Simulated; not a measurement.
Single-point calculation of GeHCl₃

The run: single-point calculation of GeHCl₃. Method and program: RKS CAM-B3LYP-D4/def2-TZVPP.

The geometry comes from this level: PBE0-D4/def2-TZVP.

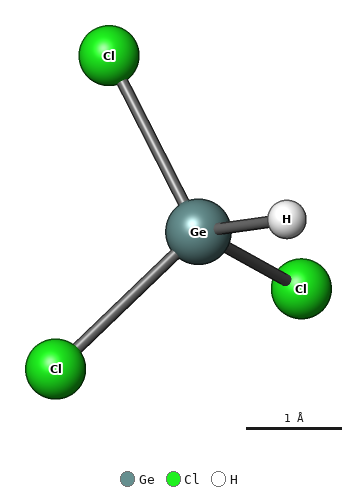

**Figure 1.** The input geometry (ball-and-stick view, seen at a tilt). Sticks mark near contacts. Bond lengths as drawn: Cl–Ge 2.13 Å and Ge–H 1.53 Å.

## Summary

- outcome: converged
- total energy: −94111.7773 eV
- mean-field energy: −94111.6147 eV
- dispersion energy: −0.1626 eV
- SCF solution under orbital rotations: stable
- hardware: 8 threads of Arm Neoverse V2, 23 GiB of memory available, shared host
- wall time: 1.1 s (CPU time 7.3 s)
- peak memory: 0.56 GiB

## Input file
```yaml
crystal:
  periodic: [false, false, false]
  atoms:
    - {symbol: Ge, position_ang: [0.845213, 0.084712, 0.477528]}
    - {symbol: Cl, position_ang: [2.783295, 0.643812, 1.149849]}
    - {symbol: Cl, position_ang: [0.659628, -2.027069, 0.640772]}
    - {symbol: Cl, position_ang: [0.663483, 0.619796, -1.572229]}
    - {symbol: H, position_ang: [-0.228660, 0.780265, 1.307631]}
basis:
  gaussian: {orbitals: def2-TZVPP}
hamiltonian: {xc: {name: CAM-B3LYP}, dispersion: d4}
```

Command:
```bash
dft run in.yaml --threads 8 --pin off --events-out ev --progress --plain --max-ram 19148MiB
```

## Log
```
Functional definition: CAM-B3LYP
  name "CAM-B3LYP"
  cite "Yanai, Tew & Handy, Chem. Phys. Lett. 393, 51 (2004) doi:10.1016/j.cplett.2004.06.011"
  cite "Iikura, Tsuneda, Yanai & Hirao, J. Chem. Phys. 115, 3540 (2001) doi:10.1063/1.1383587"
  cite "Becke, Phys. Rev. A 38, 3098 (1988) doi:10.1103/PhysRevA.38.3098"
  cite "Lee, Yang & Parr, Phys. Rev. B 37, 785 (1988) doi:10.1103/PhysRevB.37.785"
  cite "Vosko, Wilk & Nusair, Can. J. Phys. 58, 1200 (1980) doi:10.1139/p80-159"
  parameter alpha = 0.19
  parameter beta = 0.46
  parameter omega = 0.33/bohr
  parameter ac = 0.81
  # Exact exchange under (alpha + beta erf(omega r))/r, Becke's under what is left of 1/r.
  exchange = (1 - alpha - beta)*b88_x + beta*b88_x_sr(omega) + alpha*exact_x + beta*exact_x_lr(omega)
  correlation = (1 - ac)*vwn5_c + ac*lyp_c
1387 factors; their error is unknown
236 factors; integrals over basis functions are off by at most 1.4e-5 eV
mean field evaluation 1: about -94109.9120 eV, gradient 2.9e1 eV
mean field evaluation 2: about -94109.6013 eV, gradient 3.7e1 eV
mean field evaluation 4: about -94111.3442 eV, gradient 6.6e-1 eV
mean field evaluation 8: about -94111.6145 eV, gradient 1.1e-1 eV
mean field -94111.61454661 eV, -3458.5380434445 hartree, gradient 3.9e-5 eV, S^2 0.000000; 0 other end points of the search recorded, 0 dependent functions left out
reference -94111.61468130 eV, -3458.5380483944 hartree; 42, 42 occupied and 146, 146 virtual orbitals, 1387 factors
Total energy: -94111.77729625 eV, -3458.5440243833 hartree
```
